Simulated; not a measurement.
**Na2MgSb2O6: a trial structure relaxed**

Where does Na2MgSb2O6 go from the start given, structure listed in a database for this formula (P1, No. 1)?

Program: an electronic-structure code. Level of theory: DFT PBE, scalar-relativistic, plane waves, PAW. These are calculated values, not measurements.

## Step 1: Starting point

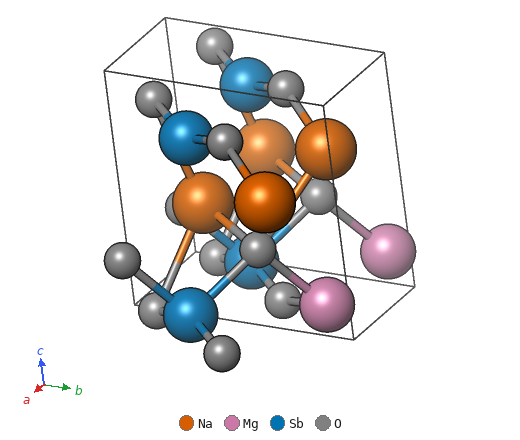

The starting structure, seen slightly off an axis (sodium orange, magnesium pink, antimony blue, oxygen grey). 2×1×1 cells are drawn.

As a file:

```cif
data_structure
_symmetry_space_group_name_H-M 'P 1'
_symmetry_Int_Tables_number 1
_cell_length_a 5.3835
_cell_length_b 5.5222
_cell_length_c 6.1809
_cell_angle_alpha 81.963
_cell_angle_beta 64.208
_cell_angle_gamma 69.550
_cell_volume 155.00
loop_
_atom_site_label
_atom_site_type_symbol
_atom_site_fract_x
_atom_site_fract_y
_atom_site_fract_z
_atom_site_occupancy
Na1 Na 0.84990 0.93845 0.77091 1
Na2 Na 0.04303 0.39458 0.50478 1
Mg1 Mg 0.12729 0.93740 0.17027 1
Sb1 Sb 0.32482 0.44466 0.85268 1
Sb2 Sb 0.65441 0.46193 0.17468 1
O1 O 0.93926 0.67494 0.10638 1
O2 O 0.28363 0.69761 0.40495 1
O3 O 0.53346 0.68717 0.91943 1
O4 O 0.02577 0.22146 0.91652 1
O5 O 0.44278 0.23934 0.11202 1
O6 O 0.78608 0.21912 0.40071 1
```

## Step 2: A first look at the start

input.yaml

```yaml
crystal:
  lattice:
    - [5.3835096052, 0.0, 0.0]
    - [1.9294422872, 5.1742054113, 0.0]
    - [2.6893652921, -0.0805441948, 5.5645811186]
  atoms:
    - { symbol: Na, position: [0.84990341, 0.93844522, 0.77090503] }
    - { symbol: Na, position: [0.0430259, 0.39458264, 0.50478448] }
    - { symbol: Mg, position: [0.12728725, 0.93739761, 0.17026948] }
    - { symbol: Sb, position: [0.3248213, 0.44466159, 0.85268093] }
    - { symbol: Sb, position: [0.6544071, 0.46193318, 0.17468398] }
    - { symbol: O, position: [0.93925892, 0.6749395, 0.10638084] }
    - { symbol: O, position: [0.28362708, 0.69761239, 0.40494612] }
    - { symbol: O, position: [0.53345615, 0.68716969, 0.91943295] }
    - { symbol: O, position: [0.02577283, 0.22146074, 0.91651685] }
    - { symbol: O, position: [0.44277668, 0.23933927, 0.11202073] }
    - { symbol: O, position: [0.78608039, 0.21912417, 0.40071161] }
basis:
  ecutwfc: 420
kpoints:
  mp_grid: { grid: [4, 4, 4] }
hamiltonian:
  xc: pbe
scf:
  occupations: { method: gaussian, width: 0.1 }
  lower_state_search: "off"
output:
  forces: true
  stress: true
  eigenvalues: true
```

Command:

```console
$ dft run input.yaml --threads 1 --pin off --max-ram 2560MiB --backend cpu --events-out ev --progress --plain --runs-dir out
```

The log of the run:

```text
Warning: RAYON_NUM_THREADS=1 ignored (pool sized by the plan → 1); use --threads N
Engine: dft, aarch64-unknown-linux-gnu
Pseudopotentials: kind: paw
Pseudopotential: Na, paw, valence charge 9, recommended cutoff 420 eV (normal), Na.paw
Pseudopotential: Mg, paw, valence charge 10, recommended cutoff 420 eV (normal), Mg.paw
Pseudopotential: Sb, paw, valence charge 15, recommended cutoff 420 eV (normal), Sb.paw
Pseudopotential: O, paw, valence charge 6, recommended cutoff 420 eV (normal), O.paw
Functional definition: PBE
  parameter kappa = 0.804
  parameter beta = 0.06672455060314922
  exchange = pbe_x(kappa = kappa, mu = beta*pi^2/3)
  correlation = pbe_c(beta = beta)
Crystal: 11 atoms, lattice volume = 155.004 Å³
Basis set: ecut = 420 eV, 3017 PW (Γ), exchange–correlation on 72×80×90 points (8 copies of the dense FFT grid, shifted against one another)
Bands: 58, of which v1, the nominal top of the filled ones, is band 47 counted from 1 (46 counted from 0)
Symmetry: 1 space group operations
Space group: P1 (ITA 1), of the structure as read, at distance tolerance 5.4e-5 Å
k-points: 36 of 64 (time reversal used)
Non-local potential: Na, projectors of the file, l = 0: 3, l = 1: 2, l = 2: 1
Non-local potential: Mg, projectors of the file, l = 0: 3, l = 1: 2, l = 2: 1
Non-local potential: Sb, projectors of the file, l = 0: 2, l = 1: 2, l = 2: 2, l = 3: 2
Non-local potential: O, projectors of the file, l = 0: 2, l = 1: 2, l = 2: 1
PAW form: soft (Blöchl's): semilocal exchange-correlation on the pseudo side does not see the compensation charge
PAW one-centre angular grid: Na, 110 points (default); XC on 64 Gauss nodes
PAW one-centre angular grid: Mg, 110 points (default); XC on 64 Gauss nodes
PAW one-centre angular grid: Sb, 590 points (default); XC on 64 Gauss nodes
PAW one-centre angular grid: O, 110 points (default); XC on 64 Gauss nodes
Initial density: superposition of atomic densities (neutral atoms: chi_scale 0, normalization atom), corrected by the library's trained network
Initial wavefunctions: pseudopotential atomic-orbital guess
Functional: x = pbe(κ = 0.804, μ = 0.2195149727645171), c = pbe(β = 0.06672455060314922)
SCF iter   1: F=—  HF=-21273.439619 eV  |F-HF|=—  |Δ(HF+E_count)|=         —  Δρ=2.93e-3  dr2=1.15e-2  ethr=1.77e-3  ⟨swp⟩=6.0  Hψ=8218  notcnv=0  defer=21
preconditioner: auto → Resta (q_TF=auto, 2.510 Å⁻¹)  ε∞=3.1  [insulator: Δε(μ)=2.434 eV  Ē_g=16.327 eV  σ=0.100 eV  W_gap=1.00  n_scr=40 (ndim 8)  ℏωp=23.5 eV  f_vac=0.124  D(μ)=0.00/eV (n_scr^D=0)  ε∞_Penn≈3.1]
SCF iter   2: F=—  HF=-21273.436002 eV  |F-HF|=—  |Δ(HF+E_count)|=   3.62e-3  Δρ=1.59e-3  dr2=2.46e-3  ethr=1.23e-5  ⟨swp⟩=2.0  Hψ=3888  notcnv=0  defer=39
SCF iter   3: F=—  HF=-21273.436010 eV  |F-HF|=—  |Δ(HF+E_count)|=   7.45e-6  Δρ=6.95e-4  dr2=6.26e-4  ethr=2.61e-6  ⟨swp⟩=2.0  Hψ=2586  notcnv=0  defer=1
automatic band count: iteration 3 solves 55 bands in place of 58: the levels show a gap, and the empty bands left out lie too high to hold charge; the band table lists the bands solved (type scf.n_extra_bands for more)
SCF iter   4: F=—  HF=-21273.436147 eV  |F-HF|=—  |Δ(HF+E_count)|=   1.38e-4  Δρ=2.23e-4  dr2=6.31e-5  ethr=6.66e-7  ⟨swp⟩=2.0  Hψ=2602  notcnv=0  defer=1
SCF iter   5: F=—  HF=-21273.436213 eV  |F-HF|=—  |Δ(HF+E_count)|=   6.57e-5  Δρ=7.62e-5  dr2=9.88e-6  ethr=6.71e-8  ⟨swp⟩=2.0  Hψ=3025  notcnv=0  defer=1
SCF iter   6: F=—  HF=-21273.436218 eV  |F-HF|=—  |Δ(HF+E_count)|=   4.79e-6  Δρ=5.24e-5  dr2=3.58e-6  ethr=1.05e-8  ⟨swp⟩=2.0  Hψ=3351  notcnv=0  defer=1
SCF iter   7: F=—  HF=-21273.436218 eV  |F-HF|=—  |Δ(HF+E_count)|=   3.79e-7  Δρ=1.70e-5  dr2=3.50e-7  ethr=3.81e-9  ⟨swp⟩=2.0  Hψ=2851  notcnv=0  defer=1
SCF iter   8: F=—  HF=-21273.436218 eV  |F-HF|=—  |Δ(HF+E_count)|=   1.51e-7  Δρ=1.16e-5  dr2=1.93e-7  ethr=1.06e-10  ⟨swp⟩=9.8  Hψ=8701  notcnv=0
SCF iter   9: F=-21273.436218 eV  HF=-21273.436218 eV  |F-HF|=4.66e-9  |Δ(HF+E_count)|=   4.03e-8  Δρ=2.73e-6  dr2=1.12e-8  ethr=1.06e-10  ⟨swp⟩=3.5  Hψ=7528  notcnv=0
SCF 1 converged in 9 iterations: F = -21273.436218 eV  dr2 = 1.12e-8
SCF converged after 9 iterations
Free energy (F): -21273.436218 eV
Harris-Foulkes:  -21273.436218 eV  (|F-HF|=4.66e-9)
Internal energy: -21273.436218 eV  (E = F + TS)
E sigma→0 (E₀):  -21273.436218 eV
Fermi energy:    7.904701 eV
--- Per-component energies (eV) ---
  E_band       = -1153.315586
  E_kinetic    = 1788.398822
  E_local      = -9984.168619  (includes V_loc(G=0)·N_el)
  E_nonlocal   = 1346.667535
  E_hartree    = 3959.351290
  E_xc         = -830.164343
  E_vxc        = -899.947372  (∫ρ·V_xc dr)
  E_paw        = -10925.122714  (= ΣΔE_a)
  E_vpaw       = -1322.980311  (= ΣTr[D̂ρ^β])
  E_aug_tail   = 0.014424  (compensation charges beyond the density's cutoff)
  E_ewald      = -6628.412612
  E_smearing   = -0.000000  (= −TS)
  E_closure    = 0.000000  (closes the sum)
  Σ components = -21273.436218   (vs F -21273.436218, Δ=0.00e0)
--- Forces (eV/Å), atoms counted from 1 ---
  atom   1  Na     0.02351477     0.00475016     0.03724687
  atom   2  Na    -0.03702126     0.03151672    -0.03011739
  atom   3  Mg     0.00651730    -0.00309145     0.00365916
  atom   4  Sb    -0.00986185     0.02102029     0.07506954
  atom   5  Sb    -0.00221449    -0.01747577     0.04793583
  atom   6  O      0.04932225     0.00779553    -0.03281672
  atom   7  O      0.00529362    -0.02768303    -0.01059345
  atom   8  O      0.02442706     0.04744287    -0.02577782
  atom   9  O      0.00800058    -0.02036832    -0.04076741
  atom  10  O     -0.05995397    -0.03033082    -0.00984564
  atom  11  O     -0.00795314    -0.01360336    -0.01402092
  max |Σ_I F_I| component: 7.09e-5 eV/Å
--- Stress (GPa, compression-positive) ---
        0.401020       0.002514      -0.197346
        0.002514       0.248282       0.189775
       -0.197346       0.189776       0.538467
  P = ⅓ Tr σ = 0.3959 GPa (3.959 kbar)
--- Band table (eV; the first three rows and the last of 36) ---
  k-point 0: bands = ["-67.1542", "-43.9554", "-43.7973", "-33.9609", "-33.9066", "-33.8713", "-22.5809", "-22.5374", "-22.4755", "-22.4270", "-22.3765", "-21.9362", "-21.9127", "-21.9014", "-21.8167", "-21.7920", "-15.9494", "-15.8772", "-15.8510", "-15.7625", "-15.7263", "-15.7129", "-12.5467", "-10.9413", "-10.8359", "-10.4701", "-10.3062", "-9.7602", "-2.6212", "-0.8694", "0.7218", "1.7877", "1.9552", "2.0129", "2.4532", "3.3554", "3.9762", "4.2107", "4.2572", "4.5172", "4.8354", "4.8593", "5.0682", "5.1293", "5.1972", "5.2794", "5.6803", "9.1238", "9.8228", "11.8157", "12.3450", "12.7590", "13.3735", "13.6602", "14.7283"]
  k-point 1: bands = ["-67.1542", "-43.9554", "-43.7973", "-33.9609", "-33.9066", "-33.8713", "-22.5811", "-22.5375", "-22.4755", "-22.4270", "-22.3766", "-21.9361", "-21.9128", "-21.9012", "-21.8166", "-21.7917", "-15.9492", "-15.8771", "-15.8517", "-15.7629", "-15.7285", "-15.7133", "-12.5124", "-10.9484", "-10.8277", "-10.5268", "-10.3045", "-9.7610", "-2.5470", "-0.8835", "0.6921", "1.8110", "2.0123", "2.1432", "2.4809", "3.3243", "3.8049", "3.9945", "4.2482", "4.4718", "4.6708", "4.8566", "5.0532", "5.0830", "5.2061", "5.2525", "6.3093", "9.1188", "9.9765", "11.6066", "11.7381", "12.5746", "13.3795", "14.0317", "14.9226"]
  k-point 2: bands = ["-67.1542", "-43.9554", "-43.7973", "-33.9609", "-33.9066", "-33.8713", "-22.5813", "-22.5377", "-22.4756", "-22.4270", "-22.3766", "-21.9361", "-21.9128", "-21.9011", "-21.8165", "-21.7913", "-15.9490", "-15.8771", "-15.8524", "-15.7633", "-15.7306", "-15.7138", "-12.4764", "-10.9548", "-10.8199", "-10.5828", "-10.3049", "-9.7619", "-2.4715", "-0.8969", "0.6644", "1.8312", "2.0810", "2.4198", "2.5416", "2.8557", "3.6480", "4.0200", "4.2254", "4.4941", "4.6548", "4.8887", "5.0104", "5.0581", "5.2296", "5.2547", "6.6464", "9.1573", "10.0195", "11.3262", "11.5549", "12.4143", "13.2065", "14.4946", "14.8489"]
  k-point 35: bands = ["-67.1542", "-43.9553", "-43.7974", "-33.9610", "-33.9066", "-33.8713", "-22.5815", "-22.5384", "-22.4746", "-22.4278", "-22.3763", "-21.9369", "-21.9114", "-21.8997", "-21.8177", "-21.7916", "-15.9464", "-15.8772", "-15.8564", "-15.7655", "-15.7243", "-15.7192", "-11.8796", "-11.7425", "-10.7090", "-10.5655", "-10.3773", "-9.7848", "-1.6594", "-1.5144", "1.3413", "1.6418", "1.9639", "2.3209", "2.4768", "3.3345", "3.5352", "3.7125", "4.1440", "4.3064", "4.5455", "4.7678", "4.9163", "5.0698", "5.2163", "5.2956", "6.4493", "9.5952", "10.3311", "10.9126", "11.8715", "13.0449", "13.7997", "14.0026", "14.3490"]
```

It took 37 s on 1 thread of Arm Neoverse V1, shared host; peak memory 0.5 GiB.

Read-out: pressure 0.4 GPa, largest force 0.08 eV/Å, gap on this mesh 2.43 eV. The gap decides the next run's mesh: 6×6×6 points and a smearing of 0.02 eV.

[end of part 1 of 3]
